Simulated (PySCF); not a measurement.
# CuF (fluorocopper) at TPSSh/aug-pc-2

What is the vertical ionisation energy of CuF (fluorocopper) at TPSSh/aug-pc-2? Input form: a Python script.

The calculation is run with PySCF 2.14.0.

**The experiment to reproduce.**

From NIST CCCBDB, for the gas: dipole moment 5.77 D.

The runs below are set against these values where they give the same quantity.

### Step 1. The structure to begin with

CuF: 2 atoms, total charge 0, spin state singlet. SMILES: `[F][Cu]`. Geometry: relaxed at PBE0-D4/def2-TZVP.

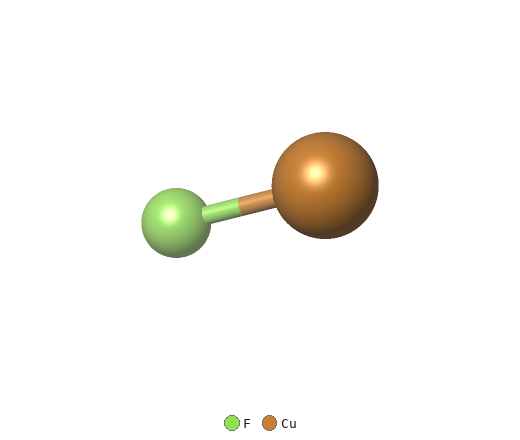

The structure, seen from a chosen angle (fluorine green, copper orange).

### Step 2. A single-point energy at TPSSh/aug-pc-2

job.py

```python
from pyscf import gto, dft

system = gto.M(
    atom='''
F        0.751010      -0.268940       0.377080
Cu      -0.751010       0.268940      -0.377080
''',
    spin=0,
    basis='aug-pc-2',
    max_memory=1860,
    verbose=3,
)

ks = dft.RKS(system, xc='tpssh')
ks.grids.level = 4
ks.conv_tol = 1e-10
ks.kernel()
if not ks.converged:
    ks = ks.newton().run(ks.mo_coeff, ks.mo_occ)

e_final = ks.e_tot
print(f'total energy: {e_final:.8f} hartree')
```

The run is started by

```console
$ OMP_NUM_THREADS=1 python job.py
```

Standard output:

```text
converged SCF energy = -1740.4489029127
total energy: -1740.44890291 hartree
```

It took 21 s on 1 thread of Arm Neoverse V2, shared host; peak memory 0.72 GiB.

### Step 3. The doublet cation, same level

job.py

```python
from pyscf import gto, dft

molecule = gto.M(
    atom=[
    ('F', (0.751010, -0.268940, 0.377080)),
    ('Cu', (-0.751010, 0.268940, -0.377080)),
],
    max_memory=1860,
    charge=1,
    spin=1,
    basis='aug-pc-2',
    verbose=3,
)

mf = dft.UKS(molecule)
mf.xc = 'tpssh'
mf.conv_tol = 1e-10
mf.grids.level = 4
mf.kernel()
if not mf.converged:
    mf = mf.newton().run(mf.mo_coeff, mf.mo_occ)

etot = mf.e_tot
print('E = %.10f Eh' % etot)
```

The run is started by

```console
$ OMP_NUM_THREADS=1 python job.py
```

Standard output:

```text
WARN: HOMO -0.0216369068110686 >= LUMO -0.0216369068110679

WARN: HOMO -0.445782257864929 >= LUMO -0.445710494660697

converged SCF energy = -1740.06732354301  <S^2> = 0.75435319  2S+1 = 2.0043485
E = -1740.0673235430 Eh
```

Run time: 54 s. Hardware: 1 thread of Arm Neoverse V2, shared host; peak memory 0.72 GiB.

### Step 4. Results

At TPSSh/aug-pc-2:

```
                                          quantity           value
                         singlet CuF: total energy  -1740.44890 Eh
                        singlet CuF: dipole moment          4.99 D
                          singlet CuF: HOMO energy        -6.44 eV
                          singlet CuF: LUMO energy        -3.39 eV
                        singlet CuF: HOMO–LUMO gap         3.05 eV
                      doublet cation: total energy  -1740.06732 Eh
doublet cation: HOMO energy (highest over α and β)       -16.27 eV
 doublet cation: LUMO energy (lowest over α and β)       -14.34 eV
                              doublet cation: ⟨S²⟩           0.754
vertical ionisation energy (to the doublet cation)       10.383 eV
```

**Reading.** Removing an electron at fixed nuclei costs 10.38 eV (1002 kJ/mol). The negative HOMO energy of the first species, 6.44 eV, lies 3.95 eV below that difference. At TPSSh/aug-pc-2: The measured dipole moment is 5.77 D (NIST CCCBDB); the computed value is 0.78 D (14 %) too low.
